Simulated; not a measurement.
**Single-point calculation, with input and output: BiSbPd2**

- system: BiSbPd2 (P-6m2, 4 atoms in the cell)
- method: DFT, r2SCAN, plane waves, PAW, no spin polarisation

The structure derives from a Materials Project entry. Figures and captions count atoms from 1; the log counts them from 0 in places.

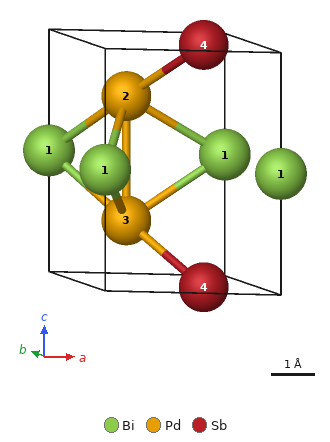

The structure (ball-and-stick view of the cell of the calculation, seen slightly off an axis; atoms are numbered from 1 in the order of the input). An atom can appear more than once, as a periodic image. Near neighbours in the periodic cell (some may lie outside the picture): Bi has 6 Pd at 2.83 Å; Pd has 3 Bi at 2.83 Å, 2 Pd at 2.77 to 2.92 Å and 3 Sb at 2.79 Å; Sb has 6 Pd at 2.79 Å.

### Input
```yaml
crystal:
  lattice:
    - [4.190085652825, 0.0, 0.0]
    - [-2.095042826412, 3.628720619379, 0.0]
    - [0.0, 0.0, 5.692501888]
  atoms:
    - { symbol: Bi, position: [-9.251858538489e-17, 1.734723475815e-17, 0.5] }
    - { symbol: Pd, position: [0.3333333333333, 0.6666666666667, 0.75651219] }
    - { symbol: Pd, position: [0.3333333333333, 0.6666666666667, 0.24348781] }
    - { symbol: Sb, position: [0.6666666666667, 0.3333333333333, 0.0] }
basis:
  ecutwfc: 500
  ecutrho_ratio: 4
  xc_grid: 1
kpoints:
  mp_grid: { grid: [10, 10, 6], shift: [0.5, 0.5, 0.5] }
hamiltonian:
  xc: r2scan
scf:
  occupations: { method: gaussian, width: 0.05 }
output:
  forces: true
  stress: true
  write_density: true
  write_potential: true
  elf: true
  volumetric_format: npy
accuracy: low
```

Run on 4 threads of Arm Neoverse V2, 24 GiB of memory available, shared host.

Command:
```bash
dft run input.yaml --threads 4 --pin off --max-ram 9216MiB --backend cpu --events-out ev --progress --plain --runs-dir out
```

### The program's output
```
Warning: crystal.symmetry: narrowed to the stabiliser of the k-point mesh — unitary ops 12 → 4; excluded 8 operations that carry a point of the 10×10×6 mesh (shift [0.5, 0.5, 0.5]) off the mesh (the run samples exactly the mesh kpoints.mp_grid names, as under crystal.symmetry.detect: false, and its converged state has the mesh's symmetry, not the crystal's; ε∞, the Born charges and the force constants of a linear response (`dielectric:` by the response, `phonons.method: dfpt`) are averaged over those of the crystal's operations that the state keeps within a tolerance, where `mesh_tensors`, `unaveraged_element` or `gamma_mean_max_change_ev_ang2` stands beside them; a row that `dielectric.field_direction` solves alone is averaged likewise, with nothing beside; a Γ-centred mesh of equal divisions is mapped onto itself by every operation and keeps the whole group, as does a half-shifted one under kpoints.further_shifts: images)
Engine: dft, aarch64-unknown-linux-gnu
Pseudopotentials: kind: paw
Pseudopotential: Bi, paw, valence charge 15, recommended cutoff 500 eV (meta_gga), Bi.paw
Pseudopotential: Pd, paw, valence charge 18, recommended cutoff 500 eV (meta_gga), Pd.paw
Pseudopotential: Sb, paw, valence charge 15, recommended cutoff 500 eV (meta_gga), Sb.paw
Functional definition: r2SCAN
  parameter k0 = 0.174
  parameter k1 = 0.065
  parameter a1 = 4.9479
  exchange = r2scan_x(k0 = k0, k1 = k1, a1 = a1)
  correlation = r2scan_c
Crystal: 4 atoms, lattice volume = 86.553 Å³
Basis set: ecut = 500 eV, 2223 PW (Γ)
Bands: 40, of which v1, the nominal top of the filled ones, is band 33 counted from 1 (32 counted from 0)
Symmetry: 4 space group operations
k-points: 90 of 600 (time reversal used)
Non-local potential: Bi, projectors of the file, l = 0: 2, l = 1: 2, l = 2: 2, l = 3: 2
Non-local potential: Pd, projectors of the file, l = 0: 2, l = 1: 2, l = 2: 2, l = 3: 1
Non-local potential: Sb, projectors of the file, l = 0: 2, l = 1: 2, l = 2: 2, l = 3: 2
PAW form: soft (Blöchl's): semilocal exchange-correlation on the pseudo side does not see the compensation charge
PAW frozen core: Bi, regenerated for the run's functional (the file was generated under x = pbe(κ = 0.804, μ = 0.2195149727645171), c = pbe(β = 0.06672455060314922))
PAW frozen core: Pd, regenerated for the run's functional (the file was generated under x = pbe(κ = 0.804, μ = 0.2195149727645171), c = pbe(β = 0.06672455060314922))
PAW frozen core: Sb, regenerated for the run's functional (the file was generated under x = pbe(κ = 0.804, μ = 0.2195149727645171), c = pbe(β = 0.06672455060314922))
PAW one-centre angular grid: Bi, 590 points (default); XC on 160 Gauss nodes
PAW one-centre angular grid: Pd, 590 points (default); XC on 160 Gauss nodes
PAW one-centre angular grid: Sb, 590 points (default); XC on 160 Gauss nodes
Initial density: superposition of atomic densities (neutral atoms: chi_scale 0, normalization atom), corrected by the library's trained network
Initial wavefunctions: pseudopotential atomic-orbital guess
Functional: x = r2scan, c = r2scan; τ floored in thin density (d = 2e-4 eV/Å³)
SCF iter   1: F=—  HF=-32883.075732 eV  |F-HF|=—  |Δ(HF+E_count)|=         —  Δρ=1.08e-2  dr2=8.62e-2  dr2_τ=2.21e-2  ethr=1.77e-3  ⟨swp⟩=6.9  Hψ=14961  notcnv=0  defer=4
preconditioner: auto → LDOS  [metal: Δε(μ)=0.019 eV  Ē_g=13.662 eV  σ=0.050 eV  W_gap=0.21  n_scr=22 (ndim 8)  ℏωp=25.2 eV  f_vac=0.016  D(μ)=2.36/eV (n_scr^D=22)  β→1.0]
SCF iter   2: F=—  HF=-32883.100685 eV  |F-HF|=—  |Δ(HF+E_count)|=   2.50e-2  Δρ=4.61e-3  dr2=1.55e-2  dr2_τ=2.91e-3  ethr=1.31e-4  ⟨swp⟩=2.0  Hψ=6049  notcnv=0  defer=194
SCF iter   3: F=—  HF=-32883.099045 eV  |F-HF|=—  |Δ(HF+E_count)|=   1.64e-3  Δρ=1.58e-3  dr2=2.39e-3  dr2_τ=1.70e-4  ethr=2.34e-5  ⟨swp⟩=2.0  Hψ=6632  notcnv=0  defer=194
SCF iter   4: F=—  HF=-32883.098631 eV  |F-HF|=—  |Δ(HF+E_count)|=   4.13e-4  Δρ=3.12e-4  dr2=1.00e-4  dr2_τ=5.46e-6  ethr=3.61e-6  ⟨swp⟩=2.0  Hψ=4415  notcnv=0  defer=194
SCF iter   5: F=—  HF=-32883.098646 eV  |F-HF|=—  |Δ(HF+E_count)|=   1.49e-5  Δρ=1.37e-4  dr2=2.52e-5  dr2_τ=2.38e-6  ethr=1.52e-7  ⟨swp⟩=2.2  Hψ=5022  notcnv=0  defer=194
SCF iter   6: F=—  HF=-32883.098632 eV  |F-HF|=—  |Δ(HF+E_count)|=   1.46e-5  Δρ=2.03e-5  dr2=2.10e-7  dr2_τ=1.95e-8  ethr=3.82e-8  ⟨swp⟩=2.0  Hψ=4665  notcnv=0  defer=194
SCF iter   7: F=-32883.098632 eV  HF=-32883.098632 eV  |F-HF|=1.91e-8  |Δ(HF+E_count)|=   3.59e-7  Δρ=6.19e-6  dr2=3.39e-8  dr2_τ=1.80e-9  ethr=1.52e-10  ⟨swp⟩=15.1  Hψ=29916  notcnv=0
SCF 1 converged in 7 iterations: F = -32883.098632 eV  dr2 = 3.39e-8
  greatest PAW one-centre occupation: 1.003 electrons in one spin orbital (limit 2), on the Pd atom at site 2 (counted from 0), in its partial waves of l = 0
```

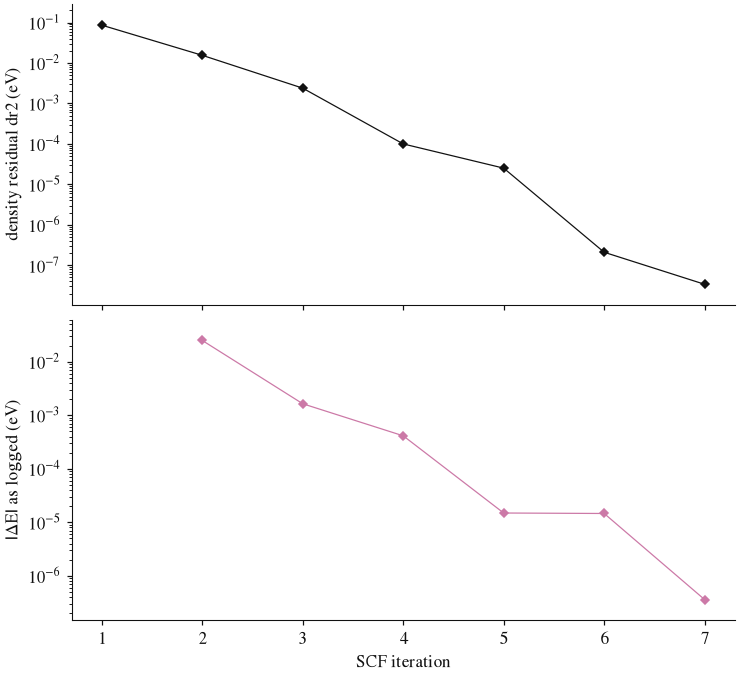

Convergence of the self-consistent field: density residual dr2 and size of the energy change against the SCF iteration. The residual falls at every step.

```
SCF converged after 7 iterations
Free energy (F): -32883.098632 eV
Harris-Foulkes:  -32883.098632 eV  (|F-HF|=1.91e-8)
Internal energy: -32883.095973 eV  (E = F + TS)
E sigma→0 (E₀):  -32883.097303 eV
Entropy (-TS):   -0.002659 eV (-0.665 meV/atom)
Fermi energy:    14.601090 eV
--- Per-component energies (eV) ---
  E_band       = -673.917517
  E_kinetic    = 1541.603955
  E_local      = -7490.842757  (includes V_loc(G=0)·N_el)
  E_nonlocal   = 1361.571672
  E_hartree    = 3045.366311
  E_xc         = -588.956521
  E_vxc        = -725.478559  (∫ρ·V_xc dr)
  E_paw        = -22838.595474  (= ΣΔE_a)
  E_vpaw       = -1503.960461  (= ΣTr[D̂ρ^β])
  E_aug_tail   = -0.000059  (compensation charges beyond the density's cutoff)
  E_vtau       = 52.454610  (kinetic-family band-sum trace: ∫τ·v_τ [+ j·A + Jᵃ·Aᵃ] dr)
  E_ewald      = -7913.720512
  E_core_change = 0.477411  (= ΣΔE_core)
  E_smearing   = -0.002659  (= −TS)
  E_closure    = 0.000000  (closes the sum)
  Σ components = -32883.098632   (vs F -32883.098632, Δ=0.00e0)
--- Forces (eV/Å), atoms counted from 1 ---
  atom   1  Bi     0.02514378    -0.01451677     0.00000000
  atom   2  Pd    -0.00314318     0.00181471     0.01078960
  atom   3  Pd    -0.00314318     0.00181471    -0.01078960
  atom   4  Sb    -0.01896016     0.01094665     0.00000000
  max |Σ_I F_I| component: 1.03e-4 eV/Å
--- Stress (GPa, compression-positive) ---
        0.012089      -0.175342       0.000000
       -0.175342      -0.190378       0.000000
        0.000000       0.000000       0.337046
  P = ⅓ Tr σ = 0.0529 GPa (0.529 kbar)
--- Band table (eV; the first three rows and the last of 90) ---
  k-point 0: bands = ["-72.4528", "-72.4398", "-37.4324", "-37.3886", "-37.3848", "-37.3725", "-37.3691", "-37.2677", "-15.3971", "-15.3936", "-15.3906", "-15.3904", "-15.3864", "-9.1112", "-9.1072", "-9.0978", "-9.0975", "-9.0952", "1.7883", "4.8994", "8.8598", "9.5944", "9.6841", "10.0880", "10.8435", "10.8749", "11.3036", "11.3995", "12.2673", "12.2821", "14.3686", "14.7611", "15.1795", "17.0530", "17.2869", "17.7787", "19.0364", "20.2479", "21.0217", "21.4508"]
  k-point 1: bands = ["-72.4513", "-72.4413", "-37.4127", "-37.3867", "-37.3828", "-37.3744", "-37.3710", "-37.2879", "-15.3971", "-15.3936", "-15.3906", "-15.3904", "-15.3863", "-9.1113", "-9.1074", "-9.0977", "-9.0973", "-9.0951", "1.9849", "4.3286", "9.3937", "9.7821", "10.1076", "10.3318", "10.8799", "10.9211", "11.1104", "11.1767", "11.9628", "11.9728", "13.9556", "15.1623", "15.7115", "16.1917", "17.0836", "17.6039", "19.3947", "20.5030", "21.2522", "21.4759"]
  k-point 2: bands = ["-72.4491", "-72.4435", "-37.3841", "-37.3837", "-37.3776", "-37.3774", "-37.3740", "-37.3189", "-15.3971", "-15.3936", "-15.3906", "-15.3904", "-15.3863", "-9.1115", "-9.1075", "-9.0977", "-9.0971", "-9.0950", "2.2713", "3.7492", "9.8939", "10.1254", "10.4073", "10.6230", "10.6749", "10.7478", "11.2515", "11.2676", "11.6271", "11.6338", "13.7753", "14.5823", "16.1743", "16.4052", "16.7999", "17.1570", "20.1349", "20.6094", "20.9066", "21.3872"]
  k-point 89: bands = ["-72.4490", "-72.4435", "-37.3849", "-37.3840", "-37.3784", "-37.3777", "-37.3757", "-37.3187", "-15.3966", "-15.3955", "-15.3925", "-15.3839", "-15.3815", "-9.1153", "-9.1105", "-9.1046", "-9.0760", "-9.0723", "3.1289", "4.6286", "8.8445", "9.1883", "10.1695", "10.6870", "10.7098", "11.1193", "11.4428", "11.5865", "11.7170", "11.7312", "12.0149", "12.2205", "14.6718", "15.6813", "15.8515", "16.8954", "18.9288", "19.7732", "22.3687", "22.8377"]
```

### File rho_z.tsv
```
# z_ang	rho[e/angstrom^3]
# format = dft-planar-average/11
# lattice	4.190085653	-0.000000000	0.000000000
# lattice	-2.095042826	3.628720619	0.000000000
# lattice	0.000000000	0.000000000	5.692501888
# sites	4
# site	83	-0.000000000	0.000000000	2.846250944
# site	46	0.000000000	2.419147080	4.306447070
# site	46	0.000000000	2.419147080	1.386054818
# site	51	2.095042826	1.209573540	0.000000000
0.000000	1.034351e0
0.126500	9.648708e-1
0.253000	7.947474e-1
0.379500	6.086684e-1
0.506000	4.788678e-1
0.632500	4.425442e-1
0.759000	5.107350e-1
0.885500	6.655457e-1
1.012000	8.590247e-1
1.138500	1.034969e0
1.265000	1.152232e0
1.391500	1.189546e0
1.518001	1.141775e0
1.644501	1.016511e0
1.771001	8.375380e-1
1.897501	6.473180e-1
2.024001	5.046625e-1
2.150501	4.565407e-1
2.277001	4.974067e-1
2.403501	5.850090e-1
2.530001	6.815693e-1
2.656501	7.620216e-1
2.783001	8.079391e-1
2.909501	8.079391e-1
3.036001	7.620216e-1
3.162501	6.815693e-1
3.289001	5.850090e-1
3.415501	4.974067e-1
3.542001	4.565407e-1
3.668501	5.046625e-1
3.795001	6.473180e-1
3.921501	8.375380e-1
4.048001	1.016511e0
4.174501	1.141775e0
4.301001	1.189546e0
4.427501	1.152232e0
4.554002	1.034969e0
4.680502	8.590247e-1
4.807002	6.655457e-1
4.933502	5.107350e-1
5.060002	4.425442e-1
5.186502	4.788678e-1
5.313002	6.086684e-1
5.439502	7.947474e-1
5.566002	9.648708e-1
```

### File v_z.tsv
```
# z_ang	v_es[eV]	v_tot[eV]
# format = dft-planar-average/11
# xc	r2scan
# density_cutoff_ev	2000
# datasets	Bi=:simpson_from_first_knot:soft:shift=0	Pd=:simpson_from_first_knot:soft:shift=0	Sb=:simpson_from_first_knot:soft:shift=0
# lattice	4.190085653	-0.000000000	0.000000000
# lattice	-2.095042826	3.628720619	0.000000000
# lattice	0.000000000	0.000000000	5.692501888
# sites	4
# site	83	-0.000000000	0.000000000	2.846250944
# site	46	0.000000000	2.419147080	4.306447070
# site	46	0.000000000	2.419147080	1.386054818
# site	51	2.095042826	1.209573540	0.000000000
0.000000	9.333252e0	-2.196316e0
0.126500	9.354238e0	-2.138895e0
0.253000	9.410925e0	-2.063561e0
0.379500	9.475853e0	-1.921058e0
0.506000	9.416383e0	-1.977603e0
0.632500	9.163475e0	-2.367738e0
0.759000	8.840819e0	-2.936770e0
0.885500	8.520005e0	-3.514894e0
1.012000	8.136803e0	-4.062226e0
1.138500	7.651342e0	-4.630951e0
1.265000	7.211607e0	-5.051946e0
1.391500	7.052121e0	-5.215845e0
1.518001	7.275677e0	-4.927092e0
1.644501	7.794577e0	-4.365917e0
1.771001	8.404122e0	-3.615572e0
1.897501	8.873441e0	-3.015369e0
2.024001	8.991500e0	-2.715025e0
2.150501	8.537503e0	-3.063604e0
2.277001	7.430250e0	-4.169764e0
2.403501	5.863091e0	-5.686178e0
2.530001	4.303130e0	-7.363377e0
2.656501	3.147509e0	-8.423848e0
2.783001	2.550415e0	-9.161982e0
2.909501	2.550415e0	-9.161982e0
3.036001	3.147509e0	-8.423848e0
3.162501	4.303130e0	-7.363377e0
3.289001	5.863091e0	-5.686178e0
3.415501	7.430250e0	-4.169764e0
3.542001	8.537503e0	-3.063604e0
3.668501	8.991500e0	-2.715025e0
3.795001	8.873441e0	-3.015369e0
3.921501	8.404122e0	-3.615572e0
4.048001	7.794577e0	-4.365917e0
4.174501	7.275677e0	-4.927092e0
4.301001	7.052121e0	-5.215845e0
4.427501	7.211607e0	-5.051946e0
4.554002	7.651342e0	-4.630951e0
4.680502	8.136803e0	-4.062226e0
4.807002	8.520005e0	-3.514894e0
4.933502	8.840819e0	-2.936770e0
5.060002	9.163475e0	-2.367738e0
5.186502	9.416383e0	-1.977603e0
5.313002	9.475853e0	-1.921058e0
5.439502	9.410925e0	-2.063561e0
5.566002	9.354238e0	-2.138895e0
```

### Key numbers

| quantity | value |
| --- | --- |
| outcome | converged |
| space group (tolerance 0.01 Å) | P-6m2 (187) |
| electrons treated | 66 |
| free energy | −32883.0986 eV |
| Fermi energy | 14.601 eV |
| pressure | 0.05 GPa |
| largest force (length of the vector) | 0.029 eV/Å |
| wall time | 22 s (CPU time 86 s) |
| peak memory | 0.61 GiB |

### Remarks

Settings chosen away from the usual ones: kpoints.mp_grid.shift = [0.5, 0.5, 0.5], basis.xc_grid = 1, accuracy = "low". These settings are looser than, or depart from, a standard set-up, so the numbers are not reference values for this system. Warnings of the run: the k-point mesh lowers the symmetry that the run can use. The input asks for low accuracy. Spin–orbit coupling is left out, which matters for Bi.
